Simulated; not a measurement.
Geometry relaxation, with input and output: ZnSe12 (part 1 of 3)

System: ZnSe12 (C2, 13 atoms in the cell).
Method: DFT PBE+D3(BJ), scalar-relativistic, plane waves, PAW, no spin polarisation.

The structure derives from an entry of the Crystallography Open Database. It belongs to a series of runs on one base structure; here: 1 Zn put on empty site 1 of 4 host cells, relaxed.

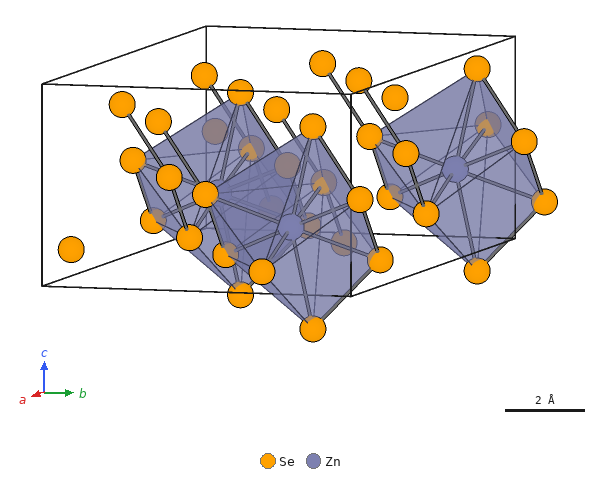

The structure as given in the input (polyhedral view of the cell 2 times as large as that of the calculation, set on its symmetry axes, seen slightly off an axis; polyhedra are completed across the faces of the cell).

Input file:
```yaml
crystal:
  lattice:
    - [8.2496429342, -1.0e-10, 0.0]
    - [-4.124821467, 7.1444003532, 0.0]
    - [0.0, 0.0, 5.1907401482]
  atoms:
    - { symbol: Se, position: [0.1234257811, 0.0, 0.1666666667] }
    - { symbol: Se, position: [0.1234257811, 0.5, 0.1666666667] }
    - { symbol: Se, position: [0.6234257811, 0.0, 0.1666666667] }
    - { symbol: Se, position: [0.6234257811, 0.5, 0.1666666667] }
    - { symbol: Se, position: [0.0, 0.1234257811, 0.8333333333] }
    - { symbol: Se, position: [0.0, 0.6234257811, 0.8333333333] }
    - { symbol: Se, position: [0.5, 0.1234257811, 0.8333333333] }
    - { symbol: Se, position: [0.5, 0.6234257811, 0.8333333333] }
    - { symbol: Se, position: [0.3765742189, 0.3765742189, 0.5] }
    - { symbol: Se, position: [0.3765742189, 0.8765742189, 0.5] }
    - { symbol: Se, position: [0.8765742189, 0.3765742189, 0.5] }
    - { symbol: Se, position: [0.8765742189, 0.8765742189, 0.5] }
    - { symbol: Zn, position: [0.1944444444, 0.0, 0.6666666667] }
basis:
  ecutwfc: 420
kpoints:
  mp_grid: { grid: [3, 3, 4] }
hamiltonian:
  xc: pbe
  dispersion: d3bj
scf:
  occupations: { method: gaussian, width: 0.1 }
output:
  forces: true
  stress: true
  eigenvalues: true
relax:
  adjacent_minimum: "off"
  f_tol: 0.0325
  max_steps: 70
  cell: { stress_tol: 0.24 }
```

Run on 2 threads of Intel Xeon (Granite Rapids), 16 GiB of memory available, shared host.

Command:
```bash
dft run input.yaml --threads 2 --pin off --max-ram 5120MiB --backend cpu --events-out ev --progress --plain --runs-dir out
```

Log:
```
Engine: dft, x86_64-unknown-linux-gnu
Pseudopotentials: kind: paw
Pseudopotential: Se, paw, valence charge 16, recommended cutoff 420 eV (normal), Se.paw
Pseudopotential: Zn, paw, valence charge 12, recommended cutoff 420 eV (normal), Zn.paw
Functional definition: PBE
  parameter kappa = 0.804
  parameter beta = 0.06672455060314922
  exchange = pbe_x(kappa = kappa, mu = beta*pi^2/3)
  correlation = pbe_c(beta = beta)
Crystal: 13 atoms, lattice volume = 305.936 Å³
Basis set: ecut = 420 eV, 6047 PW (Γ), exchange–correlation on 120×120×72 points (8 copies of the dense FFT grid, shifted against one another)
Bands: 123, of which v1, the nominal top of the filled ones, is band 102 counted from 1 (101 counted from 0)
Symmetry: 2 space group operations
Space group: C2 (ITA 5), of the structure as read, at distance tolerance 6.7e-5 Å
k-points: 14 of 36 (time reversal used)
Non-local potential: Se, projectors of the file, l = 0: 2, l = 1: 2, l = 2: 3, l = 3: 1
Non-local potential: Zn, projectors of the file, l = 0: 2, l = 1: 2, l = 2: 3, l = 3: 1
PAW form: soft (Blöchl's): semilocal exchange-correlation on the pseudo side does not see the compensation charge
PAW one-centre angular grid: Se, 590 points (default); XC on 64 Gauss nodes
PAW one-centre angular grid: Zn, 590 points (default); XC on 64 Gauss nodes
Initial density: superposition of atomic densities (neutral atoms: chi_scale 0, normalization atom), corrected by the library's trained network
Initial wavefunctions: pseudopotential atomic-orbital guess
Functional: x = pbe(κ = 0.804, μ = 0.2195149727645171), c = pbe(β = 0.06672455060314922)
SCF iter   1: F=—  HF=-68949.956595 eV  |F-HF|=—  |Δ(HF+E_count)|=         —  Δρ=4.45e-3  dr2=1.80e-1  ethr=1.77e-3  ⟨swp⟩=5.4  Hψ=6188  notcnv=0  defer=40
preconditioner: auto → LDOS  [metal: Δε(μ)=0.020 eV  Ē_g=10.521 eV  σ=0.100 eV  W_gap=0.11  n_scr=70 (ndim 8)  ℏωp=19.5 eV  f_vac=0.053  D(μ)=11.56/eV (n_scr^D=82)  β→1.0]
SCF iter   2: F=—  HF=-68949.934770 eV  |F-HF|=—  |Δ(HF+E_count)|=   2.18e-2  Δρ=2.03e-3  dr2=3.65e-2  ethr=8.82e-5  ⟨swp⟩=2.0  Hψ=2120  notcnv=0  defer=70
SCF iter   3: F=—  HF=-68949.932350 eV  |F-HF|=—  |Δ(HF+E_count)|=   2.42e-3  Δρ=1.49e-3  dr2=1.30e-2  ethr=1.79e-5  ⟨swp⟩=2.0  Hψ=2120  notcnv=0  defer=70
SCF iter   4: F=—  HF=-68949.930043 eV  |F-HF|=—  |Δ(HF+E_count)|=   2.31e-3  Δρ=9.96e-4  dr2=2.72e-3  ethr=6.37e-6  ⟨swp⟩=2.0  Hψ=2080  notcnv=0  defer=70
SCF iter   5: F=—  HF=-68949.929201 eV  |F-HF|=—  |Δ(HF+E_count)|=   8.42e-4  Δρ=2.96e-4  dr2=4.24e-4  ethr=1.33e-6  ⟨swp⟩=2.0  Hψ=2115  notcnv=0  defer=81
SCF iter   6: F=—  HF=-68949.929139 eV  |F-HF|=—  |Δ(HF+E_count)|=   6.16e-5  Δρ=1.26e-4  dr2=1.38e-4  ethr=2.08e-7  ⟨swp⟩=2.0  Hψ=1803  notcnv=0  defer=81
SCF iter   7: F=—  HF=-68949.929125 eV  |F-HF|=—  |Δ(HF+E_count)|=   1.46e-5  Δρ=5.71e-5  dr2=2.26e-5  ethr=6.75e-8  ⟨swp⟩=2.0  Hψ=1781  notcnv=0  defer=81
SCF iter   8: F=—  HF=-68949.929093 eV  |F-HF|=—  |Δ(HF+E_count)|=   3.19e-5  Δρ=2.39e-5  dr2=3.73e-6  ethr=1.11e-8  ⟨swp⟩=2.0  Hψ=2028  notcnv=0  defer=81
SCF iter   9: F=—  HF=-68949.929092 eV  |F-HF|=—  |Δ(HF+E_count)|=   3.33e-7  Δρ=8.60e-6  dr2=5.32e-7  ethr=1.83e-9  ⟨swp⟩=2.0  Hψ=1996  notcnv=0  defer=81
SCF iter  10: F=—  HF=-68949.929092 eV  |F-HF|=—  |Δ(HF+E_count)|=   4.80e-8  Δρ=4.06e-6  dr2=1.47e-7  ethr=2.61e-10  ⟨swp⟩=2.0  Hψ=2198  notcnv=0  defer=81
SCF iter  11: F=-68949.929092 eV  HF=-68949.929092 eV  |F-HF|=1.99e-8  |Δ(HF+E_count)|=   2.09e-8  Δρ=1.72e-6  dr2=2.58e-8  ethr=4.90e-11  ⟨swp⟩=10.0  Hψ=8163  notcnv=0
SCF 1 converged in 11 iterations: F = -68949.929092 eV  dr2 = 2.58e-8
  greatest PAW one-centre occupation: 1.000 electrons in one spin orbital (limit 2), on the Se atom at site 4 (counted from 0), in its partial waves of l = 2
relax step   1: F+E_penalty+E_count = -68949.92909229 eV  Δ(F+E_penalty+E_count) = +0.000e0 eV  max|allowed force component| = 1.202e0 eV/Å  Δτ_max = 0.0000 Å  P = +3.663 GPa  Ω = 305.936 Å³  (11 SCF iters, dr2 threshold 1.00e-7 eV, accepted)
Crystal: 13 atoms, lattice volume = 307.992 Å³
Basis set: ecut = 420 eV, 6021 PW (Γ), exchange–correlation on 120×120×72 points (8 copies of the dense FFT grid, shifted against one another)
Initial density: handed on by an earlier stage of this run
Initial wavefunctions: those handed on with the density
iter 1 solved again at ethr=1.63e-4 eV; its pass at ethr=3.10e-3 eV (dr2=3.33e-1 eV) is discarded
SCF iter   1: F=—  HF=-68950.758558 eV  |F-HF|=—  |Δ(HF+E_count)|=         —  Δρ=9.01e-3  dr2=3.36e-1  ethr=1.63e-4  ⟨swp⟩=2.1  Hψ=9153  notcnv=0
preconditioner: auto → LDOS  [metal: Δε(μ)=0.023 eV  Ē_g=10.335 eV  σ=0.100 eV  W_gap=0.13  n_scr=82 (ndim 8)  ℏωp=19.4 eV  f_vac=0.048  D(μ)=7.25/eV (n_scr^D=44)  β→1.0]
SCF iter   2: F=—  HF=-68950.723275 eV  |F-HF|=—  |Δ(HF+E_count)|=   3.53e-2  Δρ=3.95e-3  dr2=4.88e-2  ethr=1.63e-4  ⟨swp⟩=2.5  Hψ=2510  notcnv=0
SCF iter   3: F=—  HF=-68950.715142 eV  |F-HF|=—  |Δ(HF+E_count)|=   8.13e-3  Δρ=2.67e-3  dr2=1.97e-2  ethr=2.39e-5  ⟨swp⟩=3.0  Hψ=2662  notcnv=0  defer=131
SCF iter   4: F=—  HF=-68950.708644 eV  |F-HF|=—  |Δ(HF+E_count)|=   6.50e-3  Δρ=6.60e-4  dr2=3.57e-3  ethr=9.64e-6  ⟨swp⟩=2.8  Hψ=2005  notcnv=0  defer=131
SCF iter   5: F=—  HF=-68950.707986 eV  |F-HF|=—  |Δ(HF+E_count)|=   6.58e-4  Δρ=2.67e-4  dr2=4.40e-4  ethr=1.75e-6  ⟨swp⟩=2.0  Hψ=2410  notcnv=0  defer=33
SCF iter   6: F=—  HF=-68950.707995 eV  |F-HF|=—  |Δ(HF+E_count)|=   9.35e-6  Δρ=8.43e-5  dr2=5.81e-5  ethr=2.16e-7  ⟨swp⟩=2.0  Hψ=1991  notcnv=0  defer=33
SCF iter   7: F=—  HF=-68950.707988 eV  |F-HF|=—  |Δ(HF+E_count)|=   7.39e-6  Δρ=2.95e-5  dr2=4.98e-6  ethr=2.85e-8  ⟨swp⟩=2.0  Hψ=1862  notcnv=0  defer=33
SCF iter   8: F=-68950.707987 eV  HF=-68950.707987 eV  |F-HF|=5.49e-7  |Δ(HF+E_count)|=   4.86e-7  Δρ=9.39e-6  dr2=6.65e-7  ethr=6.37e-10  ⟨swp⟩=9.4  Hψ=8765  notcnv=0
SCF 2 converged in 8 iterations: F = -68950.707987 eV  dr2 = 6.65e-7
[... from here on the iterations of each SCF are left out, up to the last one ...]
relax step   2: F+E_penalty+E_count = -68950.70798686 eV  Δ(F+E_penalty+E_count) = -7.789e-1 eV  max|allowed force component| = 2.917e-1 eV/Å  Δτ_max = 0.1947 Å  P = +0.810 GPa  Ω = 307.992 Å³  energy of the carried Pulay correction = -2.496e-4 eV  (8 SCF iters, dr2 threshold 1.30e-6 eV, accepted)
Crystal: 13 atoms, lattice volume = 308.964 Å³
Basis set: ecut = 420 eV, 6043 PW (Γ), exchange–correlation on 120×120×72 points (8 copies of the dense FFT grid, shifted against one another)
preconditioner: auto → LDOS  [metal: Δε(μ)=0.052 eV  Ē_g=10.269 eV  σ=0.100 eV  W_gap=0.29  n_scr=82 (ndim 8)  ℏωp=19.4 eV  f_vac=0.048  D(μ)=5.69/eV (n_scr^D=32)  β→1.0]
SCF 3 converged in 6 iterations: F = -68950.841429 eV  dr2 = 1.15e-6
relax step   3: F+E_penalty+E_count = -68950.84142900 eV  Δ(F+E_penalty+E_count) = -1.334e-1 eV  max|allowed force component| = 1.563e-1 eV/Å  Δτ_max = 0.1155 Å  P = +0.079 GPa  Ω = 308.964 Å³  energy of the carried Pulay correction = -3.670e-4 eV  (6 SCF iters, dr2 threshold 1.30e-6 eV, accepted)
Crystal: 13 atoms, lattice volume = 309.045 Å³
Basis set: ecut = 420 eV, 5991 PW (Γ), exchange–correlation on 120×120×72 points (8 copies of the dense FFT grid, shifted against one another)
preconditioner: auto → LDOS  [metal: Δε(μ)=0.060 eV  Ē_g=10.301 eV  σ=0.100 eV  W_gap=0.33  n_scr=90 (ndim 8)  ℏωp=19.4 eV  f_vac=0.049  D(μ)=4.39/eV (n_scr^D=26)  β→1.0]
SCF 4 converged in 7 iterations: F = -68950.922917 eV  dr2 = 3.98e-7
relax step   4: F+E_penalty+E_count = -68950.92291741 eV  Δ(F+E_penalty+E_count) = -8.149e-2 eV  max|allowed force component| = 3.261e-1 eV/Å  Δτ_max = 0.2000 Å  P = +0.200 GPa  Ω = 309.045 Å³  energy of the carried Pulay correction = -3.768e-4 eV  (7 SCF iters, dr2 threshold 1.30e-6 eV, accepted)
Crystal: 13 atoms, lattice volume = 310.362 Å³
Basis set: ecut = 420 eV, 6031 PW (Γ), exchange–correlation on 120×120×72 points (8 copies of the dense FFT grid, shifted against one another)
preconditioner: auto → LDOS  [metal: Δε(μ)=0.048 eV  Ē_g=10.266 eV  σ=0.100 eV  W_gap=0.27  n_scr=90 (ndim 8)  ℏωp=19.3 eV  f_vac=0.049  D(μ)=4.06/eV (n_scr^D=22)  β→1.0]
SCF 5 converged in 7 iterations: F = -68950.987962 eV  dr2 = 8.74e-8
relax step   5: F+E_penalty+E_count = -68950.98796241 eV  Δ(F+E_penalty+E_count) = -6.504e-2 eV  max|allowed force component| = 1.856e-1 eV/Å  Δτ_max = 0.0815 Å  P = +0.003 GPa  Ω = 310.362 Å³  energy of the carried Pulay correction = -5.352e-4 eV  (7 SCF iters, dr2 threshold 1.30e-6 eV, accepted)
Crystal: 13 atoms, lattice volume = 318.003 Å³
Basis set: ecut = 420 eV, 6225 PW (Γ), exchange–correlation on 120×120×72 points (8 copies of the dense FFT grid, shifted against one another)
preconditioner: auto → LDOS  [metal: Δε(μ)=0.078 eV  Ē_g=10.215 eV  σ=0.100 eV  W_gap=0.38  n_scr=88 (ndim 8)  ℏωp=19.1 eV  f_vac=0.058  D(μ)=4.91/eV (n_scr^D=26)  β→1.0]
SCF 6 converged in 8 iterations: F = -68951.038842 eV  dr2 = 9.64e-8
relax step   6: F+E_penalty+E_count = -68951.03884163 eV  Δ(F+E_penalty+E_count) = -5.088e-2 eV  max|allowed force component| = 2.282e-1 eV/Å  Δτ_max = 0.0997 Å  P = -0.686 GPa  Ω = 318.003 Å³  energy of the carried Pulay correction = -1.441e-3 eV  (8 SCF iters, dr2 threshold 1.30e-6 eV, accepted)
Crystal: 13 atoms, lattice volume = 317.192 Å³
Basis set: ecut = 420 eV, 6227 PW (Γ), exchange–correlation on 120×120×72 points (8 copies of the dense FFT grid, shifted against one another)
preconditioner: auto → LDOS  [metal: Δε(μ)=0.095 eV  Ē_g=10.254 eV  σ=0.100 eV  W_gap=0.49  n_scr=88 (ndim 8)  ℏωp=19.1 eV  f_vac=0.055  D(μ)=4.64/eV (n_scr^D=26)  β→1.0]
SCF 7 converged in 6 iterations: F = -68951.081020 eV  dr2 = 7.86e-7
relax step   7: F+E_penalty+E_count = -68951.08102017 eV  Δ(F+E_penalty+E_count) = -4.218e-2 eV  max|allowed force component| = 2.266e-1 eV/Å  Δτ_max = 0.0535 Å  P = -0.353 GPa  Ω = 317.192 Å³  energy of the carried Pulay correction = -1.346e-3 eV  (6 SCF iters, dr2 threshold 1.30e-6 eV, accepted)
Crystal: 13 atoms, lattice volume = 313.517 Å³
Basis set: ecut = 420 eV, 6157 PW (Γ), exchange–correlation on 120×120×72 points (8 copies of the dense FFT grid, shifted against one another)
preconditioner: auto → LDOS  [insulator: Δε(μ)=0.116 eV  Ē_g=10.315 eV  σ=0.100 eV  W_gap=0.58  n_scr=82 (ndim 8)  ℏωp=19.2 eV  f_vac=0.052  D(μ)=4.52/eV (n_scr^D=26)  ε∞_Penn≈4.5  β→1.0]
SCF 8 converged in 7 iterations: F = -68951.117838 eV  dr2 = 3.03e-7
relax step   8: F+E_penalty+E_count = -68951.11783806 eV  Δ(F+E_penalty+E_count) = -3.682e-2 eV  max|allowed force component| = 2.783e-1 eV/Å  Δτ_max = 0.0659 Å  P = +0.309 GPa  Ω = 313.517 Å³  energy of the carried Pulay correction = -9.120e-4 eV  (7 SCF iters, dr2 threshold 1.30e-6 eV, accepted)
Crystal: 13 atoms, lattice volume = 311.365 Å³
Basis set: ecut = 420 eV, 6097 PW (Γ), exchange–correlation on 120×120×72 points (8 copies of the dense FFT grid, shifted against one another)
preconditioner: auto → LDOS  [insulator: Δε(μ)=0.124 eV  Ē_g=10.336 eV  σ=0.100 eV  W_gap=0.61  n_scr=82 (ndim 8)  ℏωp=19.3 eV  f_vac=0.048  D(μ)=3.77/eV (n_scr^D=14)  ε∞_Penn≈4.5  β→1.0]
SCF 9 converged in 7 iterations: F = -68951.156090 eV  dr2 = 2.38e-7
relax step   9: F+E_penalty+E_count = -68951.15609037 eV  Δ(F+E_penalty+E_count) = -3.825e-2 eV  max|allowed force component| = 2.279e-1 eV/Å  Δτ_max = 0.1099 Å  P = +0.460 GPa  Ω = 311.365 Å³  energy of the carried Pulay correction = -6.554e-4 eV  (7 SCF iters, dr2 threshold 1.30e-6 eV, accepted)
Crystal: 13 atoms, lattice volume = 309.598 Å³
Basis set: ecut = 420 eV, 6069 PW (Γ), exchange–correlation on 120×120×72 points (8 copies of the dense FFT grid, shifted against one another)
preconditioner: auto → LDOS  [metal: Δε(μ)=0.036 eV  Ē_g=10.363 eV  σ=0.100 eV  W_gap=0.20  n_scr=80 (ndim 8)  ℏωp=19.3 eV  f_vac=0.047  D(μ)=6.21/eV (n_scr^D=36)  β→1.0]
SCF 10 converged in 8 iterations: F = -68951.139644 eV  dr2 = 5.48e-7
relax step  10: F+E_penalty+E_count = -68951.13964439 eV  Δ(F+E_penalty+E_count) = +1.645e-2 eV  max|allowed force component| = 2.393e-1 eV/Å  Δτ_max = 0.1490 Å  P = +0.717 GPa  Ω = 309.598 Å³  energy of the carried Pulay correction = -4.433e-4 eV  (8 SCF iters, dr2 threshold 1.30e-6 eV, rejected (line search))
Crystal: 13 atoms, lattice volume = 311.691 Å³
Basis set: ecut = 420 eV, 6117 PW (Γ), exchange–correlation on 120×120×72 points (8 copies of the dense FFT grid, shifted against one another)
preconditioner: auto → LDOS  [insulator: Δε(μ)=0.098 eV  Ē_g=10.312 eV  σ=0.100 eV  W_gap=0.51  n_scr=82 (ndim 8)  ℏωp=19.3 eV  f_vac=0.051  D(μ)=4.52/eV (n_scr^D=26)  ε∞_Penn≈4.5  β→1.0]
SCF 11 converged in 10 iterations: F = -68951.189757 eV  dr2 = 4.73e-10
relax step  11: F+E_penalty+E_count = -68951.18975744 eV  Δ(F+E_penalty+E_count) = -3.367e-2 eV  max|allowed force component| = 7.701e-2 eV/Å  Δτ_max = 0.0695 Å  P = +0.108 GPa  Ω = 311.691 Å³  energy of the carried Pulay correction = -6.945e-4 eV  (10 SCF iters, accepted)
Crystal: 13 atoms, lattice volume = 308.716 Å³
Basis set: ecut = 420 eV, 6057 PW (Γ), exchange–correlation on 120×120×72 points (8 copies of the dense FFT grid, shifted against one another)
preconditioner: auto → LDOS  [metal: Δε(μ)=0.053 eV  Ē_g=10.337 eV  σ=0.100 eV  W_gap=0.29  n_scr=82 (ndim 8)  ℏωp=19.4 eV  f_vac=0.045  D(μ)=4.85/eV (n_scr^D=30)  β→1.0]
SCF 12 converged in 7 iterations: F = -68951.141632 eV  dr2 = 1.51e-7
relax step  12: F+E_penalty+E_count = -68951.14163199 eV  Δ(F+E_penalty+E_count) = +4.813e-2 eV  max|allowed force component| = 2.823e-1 eV/Å  Δτ_max = 0.1000 Å  P = +0.365 GPa  Ω = 308.716 Å³  energy of the carried Pulay correction = -3.370e-4 eV  (7 SCF iters, dr2 threshold 3.71e-7 eV, rejected (line search))
Crystal: 13 atoms, lattice volume = 312.007 Å³
Basis set: ecut = 420 eV, 6129 PW (Γ), exchange–correlation on 120×120×72 points (8 copies of the dense FFT grid, shifted against one another)
preconditioner: auto → LDOS  [metal: Δε(μ)=0.074 eV  Ē_g=10.301 eV  σ=0.100 eV  W_gap=0.39  n_scr=82 (ndim 8)  ℏωp=19.3 eV  f_vac=0.049  D(μ)=4.62/eV (n_scr^D=26)  β→1.0]
SCF 13 converged in 10 iterations: F = -68951.190415 eV  dr2 = 8.51e-10
relax step  13: F+E_penalty+E_count = -68951.19041539 eV  Δ(F+E_penalty+E_count) = -6.579e-4 eV  max|allowed force component| = 5.204e-2 eV/Å  Δτ_max = 0.0491 Å  P = -0.036 GPa  Ω = 312.007 Å³  energy of the carried Pulay correction = -7.321e-4 eV  (10 SCF iters, accepted)
Crystal: 13 atoms, lattice volume = 312.847 Å³
Basis set: ecut = 420 eV, 6141 PW (Γ), exchange–correlation on 120×120×72 points (8 copies of the dense FFT grid, shifted against one another)
preconditioner: auto → LDOS  [insulator: Δε(μ)=0.115 eV  Ē_g=10.296 eV  σ=0.100 eV  W_gap=0.58  n_scr=82 (ndim 8)  ℏωp=19.2 eV  f_vac=0.051  D(μ)=4.75/eV (n_scr^D=30)  ε∞_Penn≈4.5  β→1.0]
SCF 14 converged in 7 iterations: F = -68951.194921 eV  dr2 = 6.05e-8
relax step  14: F+E_penalty+E_count = -68951.19492067 eV  Δ(F+E_penalty+E_count) = -4.505e-3 eV  max|allowed force component| = 2.369e-2 eV/Å  Δτ_max = 0.0408 Å  P = -0.101 GPa  Ω = 312.847 Å³  energy of the carried Pulay correction = -8.323e-4 eV  (7 SCF iters, dr2 threshold 1.69e-7 eV, accepted)
Basis set: ecut = 420 eV, 6141 PW (Γ), exchange–correlation on 128×120×72 points (8 copies of the dense FFT grid, shifted against one another)
Initial wavefunctions: pseudopotential atomic-orbital guess (no wavefunctions were taken with the density)
iter 1 solved again at ethr=8.40e-8 eV; its pass at ethr=3.10e-3 eV (dr2=1.71e-4 eV) is discarded
SCF iter   1: F=—  HF=-68951.158016 eV  |F-HF|=—  |Δ(HF+E_count)|=         —  Δρ=1.14e-3  dr2=9.97e-5  ethr=8.40e-8  ⟨swp⟩=2.9  Hψ=10666  notcnv=0
preconditioner: auto → LDOS  [insulator: Δε(μ)=0.118 eV  Ē_g=10.298 eV  σ=0.100 eV  W_gap=0.59  n_scr=82 (ndim 8)  ℏωp=19.2 eV  f_vac=0.051  D(μ)=4.73/eV (n_scr^D=30)  ε∞_Penn≈4.5  β→1.0]
SCF iter   2: F=—  HF=-68951.197885 eV  |F-HF|=—  |Δ(HF+E_count)|=   3.99e-2  Δρ=9.50e-5  dr2=2.49e-5  ethr=4.89e-8  ⟨swp⟩=3.0  Hψ=3316  notcnv=0
SCF iter   3: F=—  HF=-68951.197862 eV  |F-HF|=—  |Δ(HF+E_count)|=   2.26e-5  Δρ=9.62e-5  dr2=1.57e-5  ethr=1.22e-8  ⟨swp⟩=2.7  Hψ=3176  notcnv=0
SCF iter   4: F=—  HF=-68951.197980 eV  |F-HF|=—  |Δ(HF+E_count)|=   1.18e-4  Δρ=2.06e-5  dr2=9.46e-7  ethr=7.68e-9  ⟨swp⟩=2.0  Hψ=2107  notcnv=0
SCF iter   5: F=—  HF=-68951.197980 eV  |F-HF|=—  |Δ(HF+E_count)|=   4.33e-8  Δρ=8.20e-6  dr2=1.30e-7  ethr=4.64e-10  ⟨swp⟩=2.0  Hψ=3152  notcnv=0
SCF iter   6: F=—  HF=-68951.197980 eV  |F-HF|=—  |Δ(HF+E_count)|=   2.14e-8  Δρ=1.71e-6  dr2=9.19e-9  ethr=6.36e-11  ⟨swp⟩=2.0  Hψ=2142  notcnv=0
SCF iter   7: F=-68951.197980 eV  HF=-68951.197980 eV  |F-HF|=5.82e-11  |Δ(HF+E_count)|=   4.76e-9  Δρ=4.29e-7  dr2=8.22e-10  ethr=1.47e-12  ⟨swp⟩=4.1  Hψ=6129  notcnv=0
SCF 15 converged in 7 iterations: F = -68951.197980 eV  dr2 = 8.22e-10
relax step  15: F+E_penalty+E_count = -68951.19798032 eV  Δ(F+E_penalty+E_count) = -3.060e-3 eV  max|allowed force component| = 2.396e-2 eV/Å  Δτ_max = 0.0000 Å  P = -0.083 GPa  Ω = 312.847 Å³  stress off target by 1.29e-1 GPa  SCF on the basis re-selected at this cell (its energy is not comparable with the rows above)  (7 SCF iters)
```

The PBE+D3(BJ) cell relaxation behind this (13 atoms in its input) needed 4.5 min of wall time on 2 threads of Intel Xeon 6975P-C (Granite Rapids). The machine was shared, so the time is rough. The program was a development build.
